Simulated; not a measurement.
# C₃H₂F (charge +1): single-point calculation

System: C₃H₂F, charge +1.
Method: RKS wB97M-V/def2-TZVPP.

The geometry comes from this level: PBE0-D4/def2-TZVP.

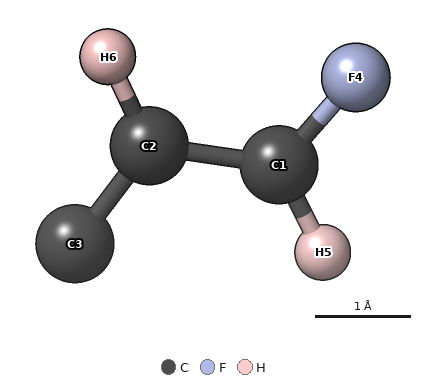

Figure 1. The structure as given in the input (ball-and-stick view, seen at a tilt; atoms are numbered from 1 in the order of the input).

Key numbers:

```tsv
quantity	value
outcome	converged
total energy	−5847.0329 eV
SCF solution under orbital rotations	stable
hardware	2 threads of Arm Neoverse V1, 23 GiB of memory available, shared host
wall time	4.9 s (CPU time 9.5 s)
peak memory	0.29 GiB
```

Input file:
```yaml
crystal:
  periodic: [false, false, false]
  atoms:
    - {symbol: C, position_ang: [-0.353027, 0.396254, -0.430748]}
    - {symbol: C, position_ang: [0.348554, -0.394310, 0.468089]}
    - {symbol: C, position_ang: [1.232151, -1.248238, -0.064672]}
    - {symbol: F, position_ang: [-1.204413, 1.225684, -0.013076]}
    - {symbol: H, position_ang: [-0.229163, 0.363682, -1.514451]}
    - {symbol: H, position_ang: [0.205898, -0.343082, 1.554858]}
basis:
  gaussian: {orbitals: def2-TZVPP}
total_charge: 1
hamiltonian: {xc: {name: wB97M-V}}
```

Command:
```bash
dft run in.yaml --threads 2 --pin off --events-out ev --progress --plain --max-ram 4352MiB
```

What the program printed:
```
Functional definition: wB97M-V
  name "wB97M-V"
  cite "Mardirossian & Head-Gordon, J. Chem. Phys. 144, 214110 (2016) doi:10.1063/1.4952647"
  cite "Becke, J. Chem. Phys. 107, 8554 (1997) doi:10.1063/1.475007"
  cite "Vydrov & Van Voorhis, J. Chem. Phys. 133, 244103 (2010) doi:10.1063/1.3521275"
  # Of w^i u^j: cxij and so on, Table III.
  parameter omega = 0.3/bohr
  parameter cx = 0.15
  parameter cx01 = 1.007
  parameter cx10 = 0.259
  parameter css00 = 0.443
  parameter css04 = -1.437
  parameter css10 = -4.535
  parameter css20 = -3.390
  parameter css43 = 4.278
  parameter cos00 = 1.000
  parameter cos10 = 1.358
  parameter cos20 = 2.924
  parameter cos21 = -8.812
  parameter cos60 = -1.390
  parameter cos61 = 9.142
  parameter b = 6.0
  parameter c = 0.01
  gx(w, u) = 1 - cx + cx01*u + cx10*w
  gss(w, u) = css00 + css04*u^4 + css10*w + css20*w^2 + css43*w^4*u^3
  gos(w, u) = cos00 + cos10*w + (cos20 + cos21*u)*w^2 + (cos60 + cos61*u)*w^6
  exchange = spin_sum(e_x_unif_sr(omega)*gx(b97_w, b97_u_x)) + cx*exact_x_sr(omega) + exact_x_lr(omega)
  correlation = spin_sum(e_c_pw_mod_same_spin*gss(b97_w, b97_u_same))
      + integral(e_c_pw_mod_opposite_spin*gos(b97_w_opposite, b97_u_opposite)) + vv10(b, c)
814 factors; their error is unknown
186 factors; integrals over basis functions are off by at most 8.8e-6 eV
mean field evaluation 1: about -5841.4429 eV, gradient 5.8e1 eV
mean field evaluation 2: about -5841.3706 eV, gradient 6.1e1 eV
mean field evaluation 4: about -5847.0190 eV, gradient 2.4e0 eV
mean field evaluation 8: about -5847.0380 eV, gradient 1.1e-1 eV
mean field evaluation 16: about -5847.0328 eV, gradient 3.6e-4 eV
mean field -5847.03281717 eV, -214.8744927697 hartree, gradient 7.0e-5 eV, S^2 0.000000; 0 other end points of the search recorded, 0 dependent functions left out
reference -5847.03285279 eV, -214.8744940787 hartree; 14, 14 occupied and 138, 138 virtual orbitals, 814 factors
Total energy: -5847.03285279 eV, -214.8744940787 hartree
```
